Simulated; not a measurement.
**CH4LiNS: geometry relaxation (part 1 of 2)**

The run: geometry relaxation of CH4LiNS. Method and program: RKS PBE-D4/def2-SVP.

Figures and captions count atoms from 1; the log counts them from 0 in places.

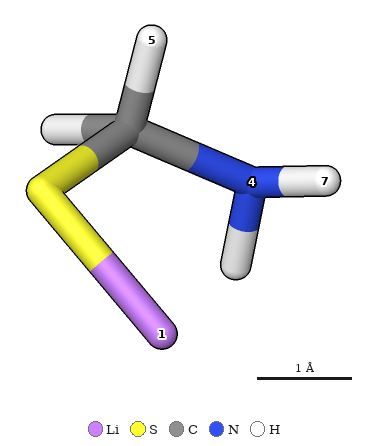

Fig. 1: The starting structure (stick view, seen at a tilt; atoms are numbered from 1 in the order of the input). Sticks mark near contacts.

### Input file
```yaml
crystal:
  periodic: [false, false, false]
  atoms:
    - {symbol: Li, position_ang: [-1.894195, 0.520617, 0.583674]}
    - {symbol: S, position_ang: [-0.352286, 1.729242, 0.211884]}
    - {symbol: C, position_ang: [0.564627, 0.395360, -0.141253]}
    - {symbol: N, position_ang: [0.143902, -1.105931, -0.109077]}
    - {symbol: H, position_ang: [1.337294, 0.544819, 0.630754]}
    - {symbol: H, position_ang: [0.802988, 0.655751, -1.186764]}
    - {symbol: H, position_ang: [-0.051375, -1.421526, 0.858768]}
    - {symbol: H, position_ang: [-0.550954, -1.318332, -0.847987]}
basis:
  gaussian: {orbitals: def2-SVP}
hamiltonian: {xc: pbe, dispersion: d4}
relax: {f_tol: 0.03, max_steps: 250}
```

Launched with:
```bash
dft run in.yaml --threads 2 --pin off --events-out ev --progress --plain --max-ram 4352MiB
```

### The program's output
```
Functional definition: PBE
  name "PBE"
  cite "Perdew, Burke & Ernzerhof, Phys. Rev. Lett. 77, 3865 (1996) doi:10.1103/PhysRevLett.77.3865"
  parent pbe
  parameter kappa = 0.804
  parameter beta = 0.06672455060314922
  exchange = pbe_x(kappa = kappa, mu = beta*pi^2/3)
  correlation = pbe_c(beta = beta)
903 factors; their error is unknown
mean field evaluation 1: about -13609.1395 eV, gradient 5.9e1 eV
mean field evaluation 2: about -13549.8280 eV, gradient 1.3e2 eV
mean field evaluation 4: about -13617.2589 eV, gradient 1.3e1 eV
mean field evaluation 8: about -13617.6882 eV, gradient 2.4e-1 eV
mean field evaluation 16: about -13617.6274 eV, gradient 2.1e-3 eV
mean field -13617.62737694 eV, -500.4385757431 hartree, gradient 8.5e-6 eV, S^2 0.000000; 0 other end points of the search recorded, 0 dependent functions left out
the calculation of the forces begins
reference -13617.62742888 eV, -500.4385776519 hartree; 18, 18 occupied and 57, 57 virtual orbitals, 903 factors
relax step   1: F+E_penalty+E_count = -13617.77042833 eV  Δ(F+E_penalty+E_count) = +0.000e0 eV  max|allowed force component| = 5.009e0 eV/Å  Δτ_max = 0.0000 Å  (30 SCF iters, accepted)
these checks for a lower state are left out or cut short: starts, cluster_reference, orbital_swaps, neighbouring_geometries, increment
903 factors; their error is unknown
mean field -13618.54730532 eV, -500.4723824875 hartree, gradient 1.4e-5 eV, S^2 0.000000; 0 other end points of the search recorded, 0 dependent functions left out
[... from here on the field's lines of each further geometry are left out, up to the last ...]
relax step   2: F+E_penalty+E_count = -13618.69141267 eV  Δ(F+E_penalty+E_count) = -9.210e-1 eV  max|allowed force component| = 2.147e0 eV/Å  Δτ_max = 0.1706 Å  (30 SCF iters, accepted)
relax step   3: F+E_penalty+E_count = -13618.54671560 eV  Δ(F+E_penalty+E_count) = +1.447e-1 eV  max|allowed force component| = 4.224e0 eV/Å  Δτ_max = 0.1637 Å  (34 SCF iters, rejected (line search))
relax step   4: F+E_penalty+E_count = -13618.90356546 eV  Δ(F+E_penalty+E_count) = -2.122e-1 eV  max|allowed force component| = 4.653e-1 eV/Å  Δτ_max = 0.0813 Å  (30 SCF iters, accepted)
relax step   5: F+E_penalty+E_count = -13618.94797463 eV  Δ(F+E_penalty+E_count) = -4.441e-2 eV  max|allowed force component| = 6.818e-1 eV/Å  Δτ_max = 0.0982 Å  (30 SCF iters, accepted)
relax step   6: F+E_penalty+E_count = -13619.00702303 eV  Δ(F+E_penalty+E_count) = -5.905e-2 eV  max|allowed force component| = 1.229e0 eV/Å  Δτ_max = 0.1463 Å  (29 SCF iters, accepted)
relax step   7: F+E_penalty+E_count = -13618.96860339 eV  Δ(F+E_penalty+E_count) = +3.842e-2 eV  max|allowed force component| = 3.131e0 eV/Å  Δτ_max = 0.1597 Å  (35 SCF iters, rejected (line search))
relax step   8: F+E_penalty+E_count = -13619.14724028 eV  Δ(F+E_penalty+E_count) = -1.402e-1 eV  max|allowed force component| = 1.455e0 eV/Å  Δτ_max = 0.0797 Å  (29 SCF iters, accepted)
relax step   9: F+E_penalty+E_count = -13619.31792074 eV  Δ(F+E_penalty+E_count) = -1.707e-1 eV  max|allowed force component| = 9.907e-1 eV/Å  Δτ_max = 0.0975 Å  (28 SCF iters, accepted)
relax step  10: F+E_penalty+E_count = -13619.50364515 eV  Δ(F+E_penalty+E_count) = -1.857e-1 eV  max|allowed force component| = 1.328e0 eV/Å  Δτ_max = 0.1500 Å  (29 SCF iters, accepted)
relax step  11: F+E_penalty+E_count = -13619.53899914 eV  Δ(F+E_penalty+E_count) = -3.535e-2 eV  max|allowed force component| = 1.386e-1 eV/Å  Δτ_max = 0.0482 Å  (28 SCF iters, accepted)
relax step  12: F+E_penalty+E_count = -13619.54280212 eV  Δ(F+E_penalty+E_count) = -3.803e-3 eV  max|allowed force component| = 3.818e-2 eV/Å  Δτ_max = 0.0198 Å  (31 SCF iters, accepted)
relax step  13: F+E_penalty+E_count = -13619.54302396 eV  Δ(F+E_penalty+E_count) = -2.218e-4 eV  max|allowed force component| = 1.434e-2 eV/Å  Δτ_max = 0.0040 Å  (32 SCF iters, accepted)
relax step  14: F+E_penalty+E_count = -13619.54309217 eV  Δ(F+E_penalty+E_count) = -6.822e-5 eV  max|allowed force component| = 1.482e-2 eV/Å  Δτ_max = 0.0190 Å  (30 SCF iters, accepted)
relax step  15: F+E_penalty+E_count = -13619.54312055 eV  Δ(F+E_penalty+E_count) = -2.838e-5 eV  max|allowed force component| = 3.739e-3 eV/Å  Δτ_max = 0.0015 Å  (23 SCF iters, accepted)
relax step  16: F+E_penalty+E_count = -13619.54313452 eV  Δ(F+E_penalty+E_count) = -1.397e-5 eV  max|allowed force component| = 4.056e-3 eV/Å  Δτ_max = 0.0018 Å  (22 SCF iters, accepted)
relax step  17: F+E_penalty+E_count = -13619.54326055 eV  Δ(F+E_penalty+E_count) = -1.260e-4 eV  max|allowed force component| = 3.089e-2 eV/Å  Δτ_max = 0.0196 Å  (29 SCF iters, accepted)
relax step  18: F+E_penalty+E_count = -13619.54232853 eV  Δ(F+E_penalty+E_count) = +9.320e-4 eV  max|allowed force component| = 1.843e-1 eV/Å  Δτ_max = 0.0995 Å  (28 SCF iters, rejected (line search))
relax step  19: F+E_penalty+E_count = -13619.54362219 eV  Δ(F+E_penalty+E_count) = -3.616e-4 eV  max|allowed force component| = 4.294e-2 eV/Å  Δτ_max = 0.0218 Å  (30 SCF iters, accepted)
relax step  20: F+E_penalty+E_count = -13619.54369600 eV  Δ(F+E_penalty+E_count) = -7.381e-5 eV  max|allowed force component| = 2.709e-1 eV/Å  Δτ_max = 0.0978 Å  (28 SCF iters, accepted)
relax step  21: F+E_penalty+E_count = -13619.54633456 eV  Δ(F+E_penalty+E_count) = -2.639e-3 eV  max|allowed force component| = 1.737e-1 eV/Å  Δτ_max = 0.0160 Å  (32 SCF iters, accepted)
relax step  22: F+E_penalty+E_count = -13619.55118095 eV  Δ(F+E_penalty+E_count) = -4.846e-3 eV  max|allowed force component| = 7.013e-2 eV/Å  Δτ_max = 0.0986 Å  (27 SCF iters, accepted)
relax step  23: F+E_penalty+E_count = -13619.55019840 eV  Δ(F+E_penalty+E_count) = +9.825e-4 eV  max|allowed force component| = 1.584e-1 eV/Å  Δτ_max = 0.0282 Å  (30 SCF iters, rejected (line search))
relax step  24: F+E_penalty+E_count = -13619.55200197 eV  Δ(F+E_penalty+E_count) = -8.210e-4 eV  max|allowed force component| = 3.950e-2 eV/Å  Δτ_max = 0.0137 Å  (30 SCF iters, accepted)
relax step  25: F+E_penalty+E_count = -13619.55107453 eV  Δ(F+E_penalty+E_count) = +9.274e-4 eV  max|allowed force component| = 1.635e-1 eV/Å  Δτ_max = 0.0978 Å  (28 SCF iters, rejected (line search))
relax step  26: F+E_penalty+E_count = -13619.55243235 eV  Δ(F+E_penalty+E_count) = -4.304e-4 eV  max|allowed force component| = 8.259e-2 eV/Å  Δτ_max = 0.0297 Å  (29 SCF iters, accepted)
relax step  27: F+E_penalty+E_count = -13619.55277652 eV  Δ(F+E_penalty+E_count) = -3.442e-4 eV  max|allowed force component| = 4.080e-2 eV/Å  Δτ_max = 0.0304 Å  (30 SCF iters, accepted)
the calculation of the forces begins
reference -13619.40733374 eV, -500.5039879492 hartree; 18, 18 occupied and 57, 57 virtual orbitals, 903 factors
relax step  28: F+E_penalty+E_count = -13619.55285268 eV  Δ(F+E_penalty+E_count) = -7.617e-5 eV  max|allowed force component| = 4.876e-3 eV/Å  Δτ_max = 0.0045 Å  (32 SCF iters, accepted)
903 factors; their error is unknown
mean field evaluation 224: about -13619.4073 eV, gradient 2.2e-3 eV
```

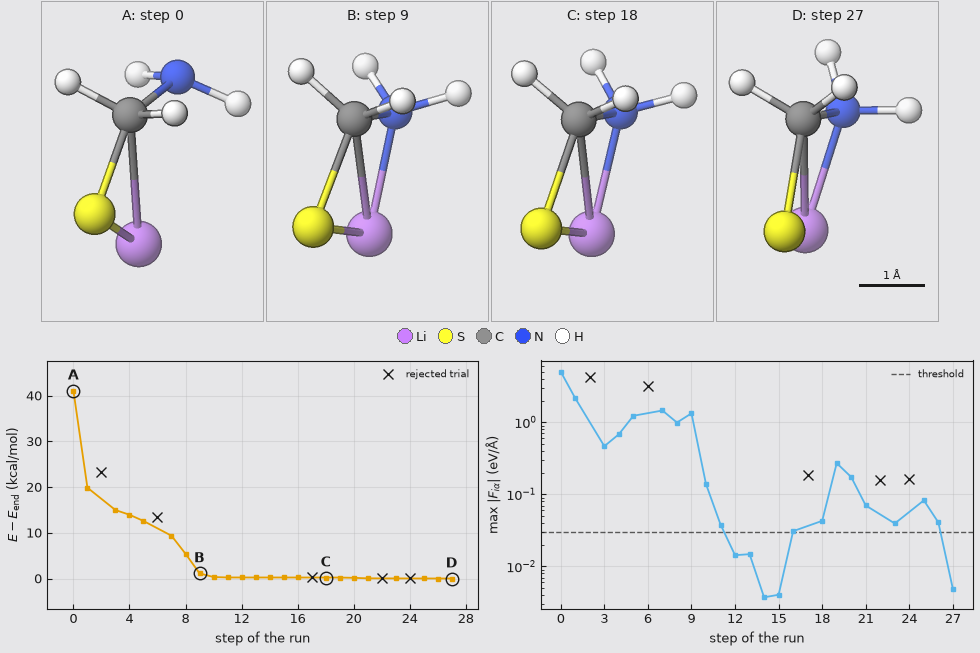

Fig. 2: Frames of the relaxation (ball-and-stick view, seen at a tilt) above the curves, on which the letters mark them (the first geometry is step 0 here and step 1 in the log).

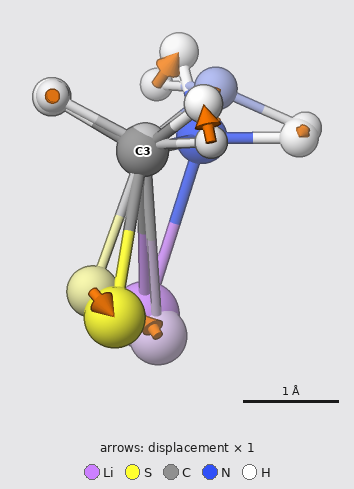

Fig. 3: Start (faint) and end (solid) with the displacements as orange arrows, at true length (ball-and-stick view, seen at a tilt). The two geometries are laid on each other by the best rigid fit. The energy falls by 41.1 kcal/mol in 27 geometry steps. Largest force component: 5 eV/Å at the start, 0.0049 eV/Å at the end. The line search rejected the trial steps at points 2, 6, 17, 22, 24 (counted from 0) and went back. The atom that moves furthest after the best rigid fit is N4 (0.56 Å). By element the largest moves are N 0.56 Å, H 0.49 Å, S 0.41 Å, Li 0.30 Å, C 0.07 Å. Among the contacts that change: Li1–N4 2.698 → 1.989 Å, Li1–S2 1.994 → 2.188 Å, S2–C3 1.657 → 1.833 Å, Li1–C3 2.567 → 2.447 Å. New bonds form: Li1–N4 (2.70 → 1.99 Å). Among the angles that change: Li1–C3–H5 117.8° → 142.3°, Li1–C3–N4 77.4° → 54.3°, S2–C3–N4 128.4° → 111.4°. (Atoms are counted from 1 in the order of the input.)

```
mean field -13619.40727024 eV, -500.5039856156 hartree, gradient 2.3e-5 eV, S^2 0.000000; 1 other end points of the search recorded, 0 dependent functions left out
the calculation of the forces begins
reference -13619.40733374 eV, -500.5039879492 hartree; 18, 18 occupied and 57, 57 virtual orbitals, 903 factors
Total energy: -13619.55291618 eV, -500.5093380053 hartree
Atom 0 at    -1.887347     0.375642     0.324525 Å, force     0.000679    -0.003401     0.000274 eV/Å
Atom 1 at    -0.336250     1.901139     0.559162 Å, force     0.003965     0.000005    -0.002590 eV/Å
Atom 2 at     0.513383     0.437289    -0.144364 Å, force     0.000131    -0.004876     0.004342 eV/Å
Atom 3 at    -0.323672    -0.810839     0.004450 Å, force    -0.004229    -0.003187    -0.000620 eV/Å
Atom 4 at     1.508935     0.294665     0.333531 Å, force     0.000119     0.004855    -0.002269 eV/Å
Atom 5 at     0.693213     0.566475    -1.233950 Å, force     0.001230     0.003536     0.000201 eV/Å
Atom 6 at    -0.071418    -1.271339     0.891305 Å, force    -0.001829     0.000381    -0.003738 eV/Å
Atom 7 at    -0.096842    -1.493033    -0.734659 Å, force    -0.000066     0.002686     0.004399 eV/Å
Dipole moment:    -0.468652    -1.153384    -0.201505 e Å
```

### Trajectory as extended XYZ (Å, eV, eV/Å), 28 frames, from step=1 to step=28
```
8
Properties=species:S:1:pos:R:3:forces:R:3 step=1 energy=-13617.77043
Li   -1.8942    0.5206    0.5837   -1.0019  -0.9766   0.2316
S    -0.3523    1.7292    0.2119   -3.3357   5.0088   1.2925
C     0.5646    0.3954   -0.1413    2.0720  -3.9074  -0.8758
N     0.1439   -1.1059   -0.1091    0.2085   2.1300   0.0751
H     1.3373    0.5448    0.6308    1.1285  -0.9847  -0.6099
H     0.8030    0.6558   -1.1868    1.2318  -1.0104  -0.1775
H    -0.0514   -1.4215    0.8588   -0.3027  -0.0967  -0.4911
H    -0.5510   -1.3183   -0.8480   -0.0004  -0.1629   0.5551
8
Properties=species:S:1:pos:R:3:forces:R:3 step=2 energy=-13618.69141
Li   -1.9677    0.3672    0.5969   -0.3529  -0.5362   0.0700
S    -0.4635    1.7385    0.2446   -1.1533   2.1473   0.4700
C     0.5993    0.4188   -0.1500    0.9982  -2.0675  -0.4296
N     0.1203   -1.0207   -0.0972    0.2378   1.1511   0.0046
H     1.4638    0.4757    0.5515    0.1368  -0.2306  -0.3272
H     0.9502    0.5817   -1.1959    0.2770  -0.2564   0.1861
H    -0.1075   -1.3308    0.8586   -0.1279  -0.0922  -0.1810
H    -0.5948   -1.2302   -0.8085   -0.0159  -0.1155   0.2070
8
Properties=species:S:1:pos:R:3:forces:R:3 step=3 energy=-13618.54672 accepted=F
Li   -1.9712    0.3326    0.5974    0.5306   0.2329  -0.1409
S    -0.4440    1.9009    0.2464   -0.2276  -0.5575   0.0308
C     0.6582    0.3971   -0.1694   -4.2240  -0.3335   1.3322
N     0.0944   -0.9426   -0.0848   -1.2039  -0.9554   0.2600
H     1.4056    0.4508    0.5326    2.7115   0.1643   1.7331
H     0.9117    0.5547   -1.1495    1.3810   0.4562  -2.9941
H    -0.0861   -1.3969    0.8375    0.3776   0.5231  -0.5729
H    -0.5687   -1.2966   -0.8101    0.6549   0.4699   0.3518
8
Properties=species:S:1:pos:R:3:forces:R:3 step=4 energy=-13618.90357
Li   -1.9461    0.2900    0.5864    0.0970  -0.1143  -0.0347
S    -0.4898    1.8146    0.2558   -0.2624   0.4653   0.1059
C     0.6088    0.4136   -0.1529    0.1168  -0.3641  -0.0604
N     0.0911   -0.9584   -0.0849   -0.3833  -0.0113   0.1107
H     1.4832    0.4463    0.5309    0.0747   0.0042  -0.1042
H     0.9766    0.5519   -1.1917    0.1190  -0.0066   0.0511
H    -0.1211   -1.3290    0.8512    0.1035   0.0170  -0.0875
H    -0.6028   -1.2289   -0.7947    0.1347   0.0099   0.0192
8
Properties=species:S:1:pos:R:3:forces:R:3 step=5 energy=-13618.94797
Li   -1.8640    0.2427    0.5606    0.2119   0.0753  -0.0574
S    -0.4920    1.8826    0.2599   -0.0205  -0.2387  -0.0089
C     0.5934    0.4178   -0.1484   -0.0326   0.2106   0.0259
N     0.0448   -0.9342   -0.0701   -0.6818  -0.1015   0.1907
H     1.4766    0.4442    0.5188    0.0562  -0.0081   0.0784
H     0.9785    0.5481   -1.1780    0.0058   0.0019  -0.0993
H    -0.1271   -1.3507    0.8544    0.2131   0.0335  -0.1241
H    -0.6102   -1.2504   -0.7973    0.2479   0.0271  -0.0052
8
Properties=species:S:1:pos:R:3:forces:R:3 step=6 energy=-13619.00702
Li   -1.7348    0.1871    0.5203    0.0584   0.4038   0.0067
S    -0.4925    1.9600    0.2640    0.2104  -0.7632  -0.1080
C     0.5736    0.4357   -0.1416   -0.1632   0.5898   0.0921
N    -0.0526   -0.8778   -0.0384   -1.2293  -0.6766   0.3176
H     1.4613    0.4343    0.5152    0.0694   0.0112   0.2072
H     0.9682    0.5373   -1.1675   -0.0499   0.0367  -0.2176
H    -0.1165   -1.3893    0.8617    0.4289   0.2243  -0.5716
H    -0.6067   -1.2872   -0.8137    0.6752   0.1739   0.2737
8
Properties=species:S:1:pos:R:3:forces:R:3 step=7 energy=-13618.96860 accepted=F
Li   -1.6425    0.2043    0.4952   -0.7496   0.9777   0.2784
S    -0.4777    2.0570    0.2650    0.3801  -1.3287  -0.1917
C     0.5375    0.4590   -0.1297    0.0048   0.7691   0.0584
N    -0.1893   -0.8079    0.0057   -1.2449  -3.1309   0.1752
H     1.4262    0.4153    0.5185    0.1320   0.0669   0.3235
H     0.9372    0.5176   -1.1533   -0.0566   0.1066  -0.3470
H    -0.0465   -1.4746    0.8507    0.3011   1.3672  -1.7440
H    -0.5449   -1.3707   -0.8520    1.2330   1.1720   1.4471
```

Run time: a run of the calculation behind this (8 atoms in its input) took 37 s of wall time on 2 threads of Arm Neoverse V2. The host was shared, and the program was a development build.
